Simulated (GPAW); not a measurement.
# Band structure of CaS

Oldhamite (CaS), cubic, space group Fm3̄m (No. 225); a = 5.686 Å. These bands were calculated in GPAW with the LDA functional (a plane-wave cutoff of 450 eV). Dots are the computed points. Zero is the top of the valence band.

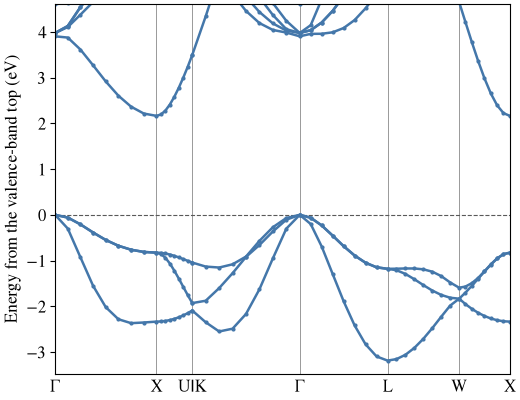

**Where on the path is the highest filled state?** At Γ.

**Where does the lowest empty state lie?** At X.

**Is the gap on this path direct, and how large is it?** Indirect, 2.16 eV; the smallest vertical gap is 2.99 eV.

LDA as a rule gives too small a gap, so the measured one is probably larger.

Wall times in the study that this comes from, which may hold more runs than are used here (GPAW, LDA, CaS, 2 atoms, cutoff 450 eV), all on 4 MPI ranks of Arm Neoverse V2, shared host:

| run | k-mesh | wall time |
| --- | --- | --- |
| SCF | 8×8×8 | 3.8 s |
| bands | – | 4.2 s |

Each time is that of one step. Some steps read the files of earlier runs, which need not all be listed here.
